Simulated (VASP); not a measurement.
# CuSe2: cell size against the level of theory, part 2 of 3

Which functional gives the lattice of CuSe2 as experiment finds it, and is a dearer one worth its cost? The start is a cell from a database of measured crystal structures.

VASP 6.6.1, plane waves and PAW; the level of theory is named at each step.

Still holding for the runs below: This run has no spin polarisation, although Cu can carry a moment. The k-mesh is coarse for a metal.

So far. Step 2 (Relaxation with PBEsol): It ends with a largest force of 0.008 eV/Å and a pressure of -0.01 GPa. The volume lies -3.1 % from that of the database's start, which holds the thermal and zero-point expansion of its experiment. The conventional cell has a = 4.968, b = 6.125 and c = 3.711 Å.

## Step 3: Relaxation with LDA

This step: LDA, no spin polarisation; plane waves and PAW (Cu, Se) (VASP 6.6.1).

LDA, the lowest rung, knows the local density alone.

The input, INCAR:

```
SYSTEM = CuSe2
PREC = Accurate
ENCUT = 520
EDIFF = 1E-06
NELM = 100
ISMEAR = -1
SIGMA = 0.05
LREAL = .FALSE.
ALGO = Normal
GGA = CA
NBANDS = 29
LASPH = .TRUE.
LORBIT = 11
LWAVE = .FALSE.
LCHARG = .FALSE.
KPAR = 2
IBRION = 2
NSW = 60
ISIF = 3
EDIFFG = -0.01
```

The input, POSCAR:

```
CuSe2
1.0
    5.0252000000      0.0000000000      0.0000000000
    0.0000000000      6.1941000000      0.0000000000
    0.0000000000      0.0000000000      3.7447000000
Cu Se
2 4
Direct
    0.0000000000      0.0000000000      0.0000000000
    0.5000000000      0.5000000000      0.5000000000
    0.8165000000      0.6151000000      0.0000000000
    0.1835000000      0.3849000000      0.0000000000
    0.3165000000      0.8849000000      0.5000000000
    0.6835000000      0.1151000000      0.5000000000
```

The input, KPOINTS:

```
Automatic mesh
0
Gamma
4 3 5
0 0 0
```

The projector-augmented-wave data sets are Cu and Se (PBE family, release 64).

On the command line:

```sh
> mpirun -np 2 vasp_std
```

Log:

```text
[banner, memory and clock lines left out]
running    2 mpi-ranks, on    1 nodes
 distrk:  each k-point on    1 cores,    2 groups
 distr:  one band on    1 cores,    1 groups

 POSCAR found type information on POSCAR CuSe
 POSCAR found :  2 types and       6 ions
 [... a notice as in an earlier step ...]

 LDA part: xc-table for (Slater(with rela. corr.)+CA(PZ))
 , standard interpolation
 POSCAR, INCAR and KPOINTS ok, starting setup
 FFT: planning ... GRIDC
 FFT: planning ... GRID_SOFT
 FFT: planning ... GRID
 WAVECAR not read
 entering main loop
       N       E                     dE             d eps       ncg     rms          rms(c)
DAV:   1     0.387068497323E+03    0.38707E+03   -0.19744E+04  1044   0.175E+03
DAV:   2     0.219154037280E+02   -0.36515E+03   -0.35132E+03  1054   0.377E+02
DAV:   3    -0.268533439045E+02   -0.48769E+02   -0.46778E+02  1467   0.153E+02
DAV:   4    -0.294656927410E+02   -0.26123E+01   -0.25712E+01  1435   0.348E+01
DAV:   5    -0.295428171856E+02   -0.77124E-01   -0.77011E-01  1340   0.547E+00    0.170E+01
DAV:   6    -0.316898437546E+02   -0.21470E+01   -0.57457E+01  1293   0.183E+02    0.138E+01
DAV:   7    -0.268362835847E+02    0.48536E+01   -0.15849E+01  1328   0.100E+02    0.430E+00
DAV:   8    -0.268814765016E+02   -0.45193E-01   -0.41971E+00  1649   0.488E+01    0.355E+00
DAV:   9    -0.267512140161E+02    0.13026E+00   -0.11981E+00  1505   0.247E+01    0.576E-01
DAV:  10    -0.267577606388E+02   -0.65466E-02   -0.74790E-02  1646   0.477E+00    0.470E-01
DAV:  11    -0.267535047813E+02    0.42559E-02   -0.14733E-02  1614   0.354E+00    0.127E-01
DAV:  12    -0.267537235956E+02   -0.21881E-03   -0.41558E-03  1617   0.538E-01    0.296E-02
DAV:  13    -0.267537125412E+02    0.11054E-04   -0.55318E-05  1407   0.497E-02    0.259E-02
DAV:  14    -0.267537050946E+02    0.74466E-05   -0.38457E-05  1513   0.180E-01    0.413E-03
DAV:  15    -0.267537060120E+02   -0.91738E-06   -0.11985E-05  1428   0.262E-02    0.433E-03
DAV:  16    -0.267537059379E+02    0.74113E-07   -0.77935E-08   667   0.261E-03
   1 F= -.26753706E+02 E0= -.26739392E+02  d E =-.267537E+02
 curvature:   0.00 expect dE= 0.000E+00 dE for cont linesearch  0.000E+00
 trial: gam= 0.00000 g(F)=  0.504E-01 g(S)=  0.198E+00 ort = 0.000E+00 (trialstep = 0.100E+01)
 search vector abs. value=  0.249E+00
 bond charge predicted
       N       E                     dE             d eps       ncg     rms          rms(c)
DAV:   1    -0.299446235474E+02   -0.31909E+01   -0.47887E+01  1290   0.130E+02    0.158E+01
DAV:   2    -0.305711218626E+02   -0.62650E+00   -0.44973E+01  1275   0.175E+02    0.103E+01
DAV:   3    -0.269068538013E+02    0.36643E+01   -0.11524E+01  1245   0.106E+02    0.204E+00
DAV:   4    -0.271224138173E+02   -0.21556E+00   -0.40209E+00  1616   0.408E+01    0.416E+00
DAV:   5    -0.268668384644E+02    0.25558E+00   -0.15907E+00  1481   0.345E+01    0.860E-01
DAV:   6    -0.268759444169E+02   -0.91060E-02   -0.14777E-01  1425   0.289E+00    0.655E-01
DAV:   7    -0.268758365446E+02    0.10787E-03   -0.37733E-03  1644   0.716E-01    0.513E-01
DAV:   8    -0.268683362011E+02    0.75003E-02   -0.16191E-02  1448   0.412E+00    0.935E-02
DAV:   9    -0.268687309920E+02   -0.39479E-03   -0.55157E-03  1628   0.402E-01    0.761E-02
DAV:  10    -0.268687226597E+02    0.83323E-05   -0.34515E-05  1608   0.575E-02    0.660E-02
DAV:  11    -0.268686888771E+02    0.33783E-04   -0.69223E-05  1638   0.126E-01    0.214E-02
DAV:  12    -0.268686891650E+02   -0.28789E-06   -0.14054E-05  1656   0.635E-02    0.130E-02
DAV:  13    -0.268686878917E+02    0.12732E-05   -0.28243E-06   755   0.372E-02    0.688E-03
DAV:  14    -0.268686875423E+02    0.34945E-06   -0.12665E-06   652   0.995E-03
   2 F= -.26868688E+02 E0= -.26856691E+02  d E =-.114982E+00
[... from here on, the cycles between the ionic steps are left out ...]
   3 F= -.26870033E+02 E0= -.26857869E+02  d E =-.116327E+00
   4 F= -.26884111E+02 E0= -.26872818E+02  d E =-.140780E-01
   5 F= -.26885218E+02 E0= -.26873824E+02  d E =-.151857E-01
   6 F= -.26886633E+02 E0= -.26875443E+02  d E =-.141482E-02
   7 F= -.26887409E+02 E0= -.26876415E+02  d E =-.219048E-02
   8 F= -.26887500E+02 E0= -.26876585E+02  d E =-.228128E-02
   9 F= -.26887500E+02 E0= -.26876601E+02  d E =-.228169E-02
  10 F= -.26887478E+02 E0= -.26876625E+02  d E =0.223469E-04
  11 F= -.26887537E+02 E0= -.26876657E+02  d E =-.372766E-04
  12 F= -.26887536E+02 E0= -.26876662E+02  d E =-.362620E-04
  13 F= -.26887538E+02 E0= -.26876660E+02  d E =-.377692E-04
  14 F= -.26887538E+02 E0= -.26876658E+02  d E =-.375011E-04
  15 F= -.26887556E+02 E0= -.26876683E+02  d E =-.178673E-04
 trial-energy change:   -0.000018  1 .order   -0.000019   -0.000030   -0.000007
 step:   1.4507(harm=  1.4507)  dis= 0.00089  next Energy=   -26.887558 (dE=-0.199E-04)
 bond charge predicted
       N       E                     dE             d eps       ncg     rms          rms(c)
DAV:   1    -0.268875546465E+02    0.14415E-05   -0.14634E-04  1204   0.701E-02    0.729E-03
DAV:   2    -0.268875553873E+02   -0.74075E-06   -0.10886E-05  1390   0.290E-02    0.340E-03
DAV:   3    -0.268875552797E+02    0.10757E-06   -0.96224E-07   582   0.285E-02
  16 F= -.26887555E+02 E0= -.26876684E+02  d E =-.175885E-04
 curvature:  -0.85 expect dE=-0.338E-04 dE for cont linesearch -0.834E-07
 trial: gam= 1.87046 g(F)=  0.519E-05 g(S)=  0.346E-04 ort =-0.178E-05 (trialstep = 0.260E+00)
 search vector abs. value=  0.146E-03
 reached required accuracy - stopping structural energy minimisation
```

Run time: 2.4 min. Hardware: 2 MPI ranks of AMD EPYC 9R45, shared host; peak memory 0.38 GiB.

From OUTCAR (step 3):

```text
 Found     18 irreducible k-points:

   NELECT =      46.0000    total number of electrons

 E-fermi :   5.4780

 k-point     1 :       0.0000    0.0000    0.0000
  band No.  band energies     occupation
    ...
     17       2.4192      2.00000
     18       2.4385      2.00000
     19       2.5638      2.00000
     20       3.6036      2.00000
     21       3.9488      2.00000
     22       6.2731      0.00000
     23       6.2822      0.00000
     24       6.6654      0.00000
     25       6.9762      0.00000
     26       8.0852      0.00000
    ...

 k-point     2 :       0.2500    0.0000    0.0000
  band No.  band energies     occupation
    ...
     17       2.6440      2.00000
     18       2.6802      2.00000
     19       2.8090      2.00000
     20       4.3312      2.00000
     21       4.3994      2.00000
     22       5.6894      0.02873
     23       6.0375      0.00003
     24       6.2722      0.00000
     25       6.6292      0.00000
     26       6.9273      0.00000
    ...

  Total       -0.0423281     -0.0396999     -0.0306208      0.0000000      0.0000000      0.0000000
  in kB       -0.6175373     -0.5791941     -0.4467357      0.0000000      0.0000000      0.0000000
  external PRESSURE =      -0.5478224 kB  Pullay stress =       0.0000000 kB

  energy-cutoff  :      520.00
  volume of cell :      109.82
      direct lattice vectors                 reciprocal lattice vectors
     4.929259045 -0.000000000  0.000000000     0.202870247  0.000000000  0.000000000
    -0.000000000  6.068667534  0.000000000     0.000000000  0.164780818  0.000000000
     0.000000000  0.000000000  3.671142149     0.000000000  0.000000000  0.272394791

 POSITION                                       TOTAL-FORCE (eV/Angst)
 -----------------------------------------------------------------------------------
      0.00000     -0.00000      0.00000        -0.000000      0.000000      0.000000
      2.46463      3.03433      1.83557        -0.000000      0.000000      0.000000
      3.98629      3.75688      0.00000         0.001021     -0.005087      0.000000
      0.94297      2.31179      0.00000        -0.001021      0.005087      0.000000
      1.52166      5.34612      1.83557         0.001021      0.005087     -0.000000
      3.40760      0.72255      1.83557        -0.001021     -0.005087      0.000000
 -----------------------------------------------------------------------------------
    total drift:                                0.000000      0.000000     -0.000000

  FREE ENERGIE OF THE ION-ELECTRON SYSTEM (eV)
  ---------------------------------------------------
  free  energy   TOTEN  =       -26.8875552797 eV

  energy  without entropy=      -26.8658124525  energy(sigma->0) =      -26.87668387

 total charge
# of ion       s       p       d       tot
------------------------------------------
    1        0.396   0.400   9.198   9.995
    2        0.396   0.400   9.198   9.995
    3        1.497   2.230   0.063   3.791
    4        1.497   2.230   0.063   3.791
    5        1.497   2.230   0.063   3.791
    6        1.497   2.230   0.063   3.791
--------------------------------------------------
tot          6.783   9.720  18.650  35.153

[... 9 parts as in an earlier step ...]

[... 5 further parts left out ...]
```

CONTCAR:

```
CuSe2
   1.00000000000000
     4.9292590451233069   -0.0000000000000000    0.0000000000000000
    -0.0000000000000000    6.0686675340392711    0.0000000000000000
     0.0000000000000000    0.0000000000000000    3.6711421486100395
  Cu              Se
     2     4
Direct
     0.0000000000000000    0.0000000000000000    0.0000000000000000
     0.5000000000000000    0.5000000000000000    0.5000000000000000
     0.8086999955447831    0.6190619553193862    0.0000000000000000
     0.1913000044552168    0.3809380446806137    0.0000000000000000
     0.3086999955447833    0.8809380446806138    0.5000000000000000
     0.6913000044552169    0.1190619553193863    0.5000000000000000
```

The PAW data sets were made with PBE, though LDA sets exist; this is a small mismatch.

Relaxation path:

```
step  energy less that of the first step (eV)  largest force (eV/Å)  pressure (GPa)  volume (Å³)
   1                                   0.0000                0.5108           -3.90       116.56
   2                                  -0.1150                0.3766            1.35       108.75
   3                                  -0.1163                0.3910            0.93       109.39
   4                                  -0.1304                0.0728           -0.06       109.72
   5                                  -0.1315                0.0310            0.06       109.65
   6                                  -0.1329                0.0188           -0.01       109.75
   7                                  -0.1337                0.0108           -0.09       109.86
   8                                  -0.1338                0.0109           -0.06       109.91
   9                                  -0.1338                0.0113           -0.12       109.92
  10                                  -0.1338                0.0103            0.11       109.67
  11                                  -0.1338                0.0106           -0.02       109.83
  12                                  -0.1338                0.0101            0.06       109.79
  13                                  -0.1338                0.0106            0.06       109.81
  14                                  -0.1338                0.0106            0.02       109.82
  15                                  -0.1338                0.0045           -0.11       109.82
  16                                  -0.1338                0.0052           -0.05       109.82
```

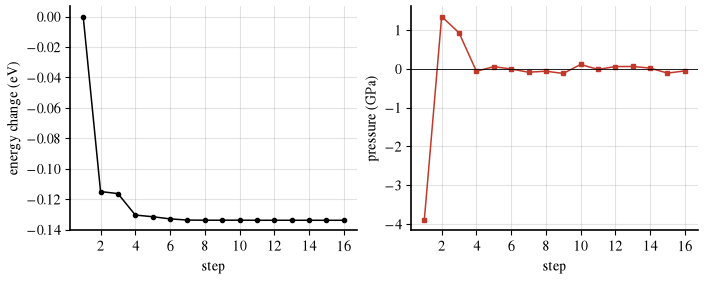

Energy and pressure along the relaxation.

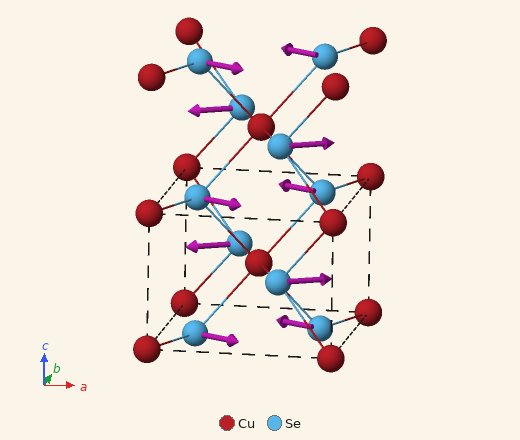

Displacements in the relaxation, exaggerated, measured against the changing cell; the longest in the cell stands for 0.05 Å. 1×1×2 cells are drawn. Some periodic images of atoms are drawn too.

```
conventional cell, symmetrised  before  after  change
                         a (Å)   5.025  4.929  -1.9 %
                         b (Å)   6.194  6.069  -2.0 %
                         c (Å)   3.745  3.671  -2.0 %
              volume (Å³/atom)   19.43  18.30  -5.8 %
```

The atoms that moved most (Å, as changes of fractional coordinates times the final cell):

```
atom      dx      dy     dz  length
 Se3  -0.038   0.024  0.000   0.045
 Se5  -0.038  -0.024  0.000   0.045
 Se4   0.038  -0.024  0.000   0.045
 Se6   0.038   0.024  0.000   0.045
```

Final coordinates:

```
Cu Se
1.0
     4.92926    0.00000    0.00000
     0.00000    6.06867    0.00000
     0.00000    0.00000    3.67114
Cu Se
2 4
Direct
  0.00000 0.00000 0.00000
  0.50000 0.50000 0.50000
  0.80870 0.61906 0.00000
  0.19130 0.38094 0.00000
  0.30870 0.88094 0.50000
  0.69130 0.11906 0.50000
```

This step gave:

```yaml
free_energy_toten: -26.89 eV
energy_at_zero_smearing: -26.88 eV
fermi_energy: 5.478 eV
pressure: -0.05478 GPa
scf_cycles_over_all_ionic_steps: 113
```

It ends at 18.30 Å³/atom, -5.8 % from the start, with -0.05 GPa left. The conventional cell has a = 4.929, b = 6.069 and c = 3.671 Å.

## Step 4: Relaxation with PBE

This step: PBE, no spin polarisation; plane waves and PAW (Cu, Se) (VASP 6.6.1).

PBE, the usual starting point, adds the gradient of the density.

Edit INCAR of step 3 so:

```diff
@@ -9,3 +9,3 @@
 ALGO = Normal
-GGA = CA
+GGA = PE
 NBANDS = 29
```

POSCAR is that of step 3.

KPOINTS is that of step 3.

On the command line:

```sh
> mpirun -np 2 vasp_std
```

Log:

```text
[banner, memory and clock lines left out]
running    2 mpi-ranks, on    1 nodes
[...]
LDA part: xc-table for (Slater+PW92), standard interpolation
 POSCAR, INCAR and KPOINTS ok, starting setup
[...]
entering main loop
       N       E                     dE             d eps       ncg     rms          rms(c)
DAV:   1     0.390957286922E+03    0.39096E+03   -0.19787E+04  1044   0.175E+03
DAV:   2     0.268042198523E+02   -0.36415E+03   -0.35030E+03  1054   0.378E+02
DAV:   3    -0.216236439149E+02   -0.48428E+02   -0.46481E+02  1459   0.152E+02
DAV:   4    -0.242118317112E+02   -0.25882E+01   -0.25501E+01  1432   0.345E+01
[...]
DAV:  14    -0.219939700627E+02    0.10320E-04   -0.67273E-05  1527   0.236E-01    0.624E-03
DAV:  15    -0.219939712971E+02   -0.12344E-05   -0.16489E-05  1585   0.451E-02    0.528E-03
DAV:  16    -0.219939709874E+02    0.30968E-06   -0.45698E-07   682   0.206E-02
   1 F= -.21993971E+02 E0= -.21979411E+02  d E =-.219940E+02
[... from here on, the cycles between the ionic steps are left out ...]
   2 F= -.22016362E+02 E0= -.22003383E+02  d E =-.223909E-01
   3 F= -.22034137E+02 E0= -.22020616E+02  d E =-.401657E-01
   4 F= -.22035709E+02 E0= -.22022181E+02  d E =-.157232E-02
   5 F= -.22038128E+02 E0= -.22024514E+02  d E =-.399145E-02
   6 F= -.22038193E+02 E0= -.22024552E+02  d E =-.405677E-02
   7 F= -.22038392E+02 E0= -.22024648E+02  d E =-.198619E-03
   8 F= -.22038448E+02 E0= -.22024608E+02  d E =-.254363E-03
   9 F= -.22038588E+02 E0= -.22024656E+02  d E =-.140552E-03
  10 F= -.22038606E+02 E0= -.22024645E+02  d E =-.157773E-03
  11 F= -.22038640E+02 E0= -.22024601E+02  d E =-.341601E-04
 trial-energy change:   -0.000034  1 .order   -0.000030   -0.000041   -0.000019
 step:   1.5793(harm=  1.5793)  dis= 0.00116  next Energy=   -22.038644 (dE=-0.388E-04)
 reached required accuracy - stopping structural energy minimisation
```

Wall time 2.2 min (2 MPI ranks); peak memory 0.45 GiB.

OUTCAR, selected parts (step 4):

```text
  Total       -0.0142837      0.0273065      0.0122970      0.0000000      0.0000000      0.0000000
  in kB       -0.1909678      0.3650781      0.1644059      0.0000000      0.0000000      0.0000000
  external PRESSURE =       0.1128387 kB  Pullay stress =       0.0000000 kB

 POSITION                                       TOTAL-FORCE (eV/Angst)
 -----------------------------------------------------------------------------------
      5.04754      6.26124      3.79186         0.000000      0.000000      0.000000
      2.52377      3.13062      1.89593         0.000000      0.000000      0.000000
      4.09282      3.84667      3.79186         0.003160     -0.001834      0.000000
      0.95471      2.41457      0.00000        -0.003160      0.001834      0.000000
      1.56905      5.54519      1.89593         0.003160      0.001834      0.000000
      3.47848      0.71605      1.89593        -0.003160     -0.001834     -0.000000
 -----------------------------------------------------------------------------------
    total drift:                               -0.000000      0.000000     -0.000000

  FREE ENERGIE OF THE ION-ELECTRON SYSTEM (eV)
  ---------------------------------------------------
  free  energy   TOTEN  =       -22.0386397575 eV

  energy  without entropy=      -22.0105615539  energy(sigma->0) =      -22.02460066

[... 2 parts as in an earlier step ...]

[... 2 further parts left out ...]
[key lines of the parts left out:]
E-fermi :   4.7473
```

Step by step:

```
step  energy less that of the first step (eV)  largest force (eV/Å)  pressure (GPa)  volume (Å³)
   1                                   0.0000                0.4768            2.65       116.56
   2                                  -0.0224                0.2199           -1.72       122.07
   3                                  -0.0402                0.0692           -0.03       119.79
   4                                  -0.0417                0.0584           -0.10       119.80
   5                                  -0.0442                0.0280           -0.01       119.81
   6                                  -0.0442                0.0234           -0.03       119.81
   7                                  -0.0444                0.0148            0.06       119.71
   8                                  -0.0445                0.0071            0.12       119.62
   9                                  -0.0446                0.0113            0.06       119.77
  10                                  -0.0446                0.0125           -0.01       119.82
  11                                  -0.0447                0.0037            0.01       119.84
```

```
conventional cell, symmetrised  before  after  change
                         a (Å)   5.025  5.048  +0.4 %
                         b (Å)   6.194  6.261  +1.1 %
                         c (Å)   3.745  3.792  +1.3 %
              volume (Å³/atom)   19.43  19.97  +2.8 %
```

The atoms that moved most (Å, as changes of fractional coordinates times the final cell):

```
atom      dx      dy     dz  length
 Se3  -0.028  -0.005  0.000   0.029
 Se6   0.028  -0.005  0.000   0.029
 Se5  -0.028   0.005  0.000   0.029
 Se4   0.028   0.005  0.000   0.029
```

The relaxed structure:

```
Cu Se
1.0
     5.04754    0.00000    0.00000
     0.00000    6.26124    0.00000
     0.00000    0.00000    3.79186
Cu Se
2 4
Direct
  0.00000 0.00000 0.00000
  0.50000 0.50000 0.50000
  0.81086 0.61436 0.00000
  0.18914 0.38564 0.00000
  0.31086 0.88564 0.50000
  0.68914 0.11436 0.50000
```

It ends at 19.97 Å³/atom, +2.8 % from the start, with 0.01 GPa left. The conventional cell has a = 5.048, b = 6.261 and c = 3.792 Å.

(Continued in part 3 of 3.)

[Lines on the potential files, build, host, timing and source positions are cut from VASP's logs without a mark.]

[Logs are printed without paths, hosts, clocks, repeated set-up lines and the standing remarks that a program may print on its own settings, such as how far it seeks lower states.]

[Hosts, paths, dates, database ids (printed as entryN), source tags and the programs' standing remarks are cut or masked in the printed files.]

[A measured line is paired with the nearest computed mode of its activity, which favours agreement.]

[In band tables of VASP the shares of atoms and orbitals are scaled to a sum of 1 inside the atoms' spheres.]
